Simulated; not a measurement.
Input file:

```
crystal:
  lattice:
    - [0.0, 2.1051601387, 2.1051601387]
    - [2.1051601387, 0.0, 2.1051601387]
    - [2.1051601387, 2.1051601387, 0.0]
  atoms:
    - { symbol: Ni, position: [0.0, 0.0, 0.0], spin: 1.5 }
    - { symbol: O, position: [0.5, 0.5, 0.5] }
magnetization:
  spin_polarized: true
kpoints:
  mp_grid: { grid: [17, 17, 17] }
scf:
  occupations: { method: fermi_dirac, width: 0.03 }
hamiltonian:
  xc: lda
  pseudopotentials: { kind: paw }
output:
  forces: true
  stress: true
  eigenvalues: true
  efg: { contact_densities: true }
  write_density: true
  write_potential: true
  elf: true
  volumetric_format: npy
```

Launched as:

```sh
dft run input.yaml --threads 1 --pin off --max-ram 3072MiB --backend cpu --events-out ev --progress --plain --runs-dir out
```

Below, planes, directions and counts refer to the conventional cell (a = 4.21 Å, b = 4.21 Å, c = 4.21 Å, α = 90.00°, β = 90.00°, γ = 90.00°).

Space group Fm-3m; computed pressure about −24 GPa in this cell; spin-polarised.

All numbers below come from DFT, LDA, PAW with the program's default frozen-core files, scalar-relativistic.

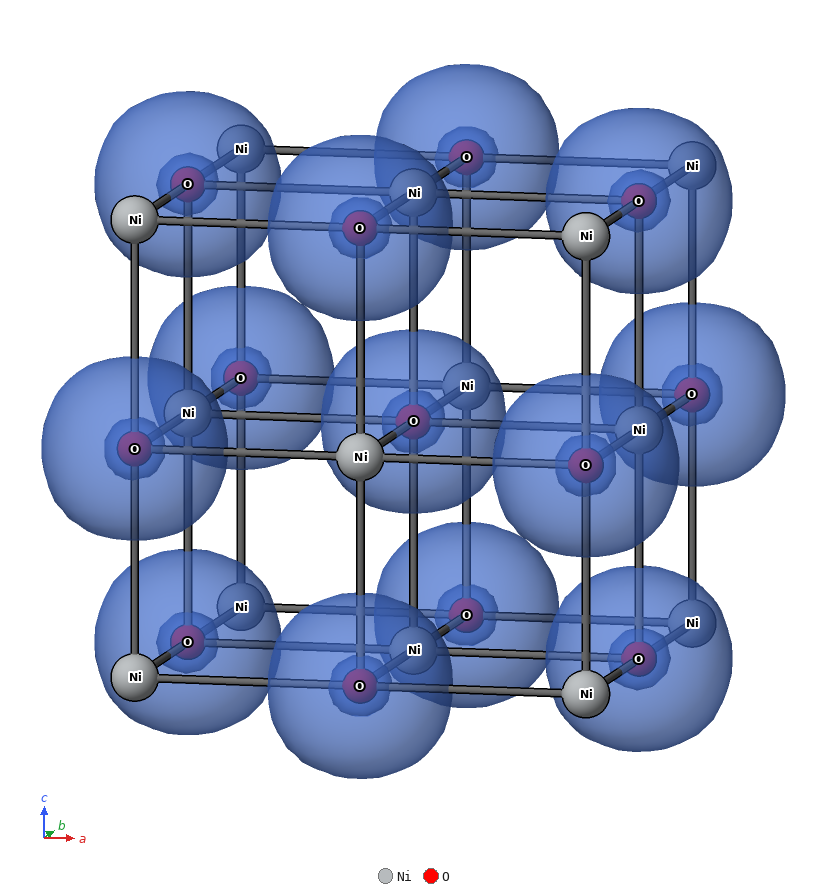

NiO. Isosurface of the electron localisation function at 0.6 (blue), seen slightly off an axis. Only the valence region is drawn (cores and ρ < 0.01 e/Å³ removed). Sticks mark near contacts.

Identify the bonds, lone pairs and shells in this picture.

Answer. The ELF exceeds this value in four regions wrapped around O (the valence shell of each), counted in one cell of 8 atoms. Any copies at cell faces, edges or corners count once.

Values along the shortest contacts:
Ni–O (2.11 Å): the ELF peaks at about 0.80 in the valence shell of O, 0.6 Å from its nucleus, and is about 0.15 at the midpoint: no localised pair shows between them.

Does the calculation give a band gap?

Answer. It is metallic or semimetallic at this level of theory: no gap opens; semilocal functionals without U, or without the true magnetic order, often close the gap of such compounds.

The run behind this (2 atoms in its input) took 34 s of wall time on one thread of Arm Neoverse V2, with a peak memory of 0.57 GiB. The host was shared, and the program was a development build.
